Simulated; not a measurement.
# Bands of SnO₂ along high-symmetry lines, by element

Cassiterite (SnO₂) (space group P4₂/mnm, No. 136), a = 4.738 Å and c = 3.187 Å. A PBE calculation with spin–orbit coupling by the program (a plane-wave cutoff of 420 eV and 6 × 6 × 8 k-points). The size of the dots shows how much of each state lies on each element, as shares of the weight projected on atoms.

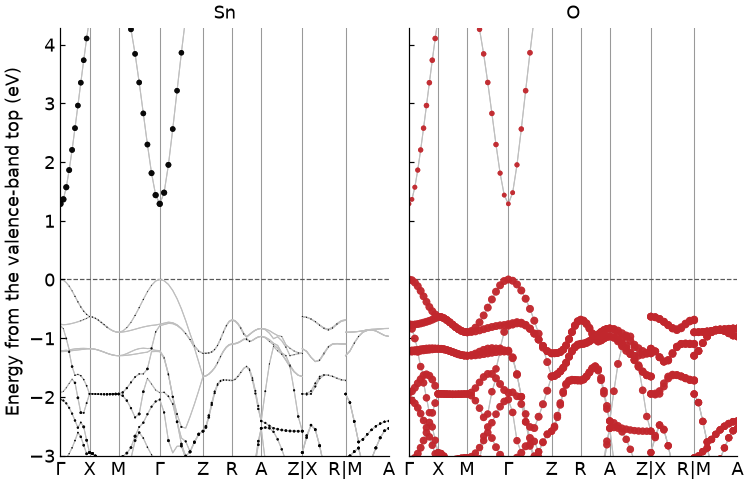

At the valence-band top, at Γ, nearly all of the weight lies on O. At the conduction-band bottom, at Γ, 65 % of the weight lies on Sn and 35 % on O. Both band edges lie at Γ on this path. The gap is 1.29 eV and direct on this path, to within 0.01 eV. PBE as a rule gives too small a gap, so the measured one is probably larger.

Cost of the run (SCF, bands and DOS, PBE, spin-orbit, SnO2, 6 atoms, k-mesh 6×6×8, cutoff 420 eV, dense mesh 10×10×14): 3.1 min of wall time on 2 threads of Intel Xeon Platinum 8259CL at 2.50GHz (Skylake/Cascade Lake), shared host.
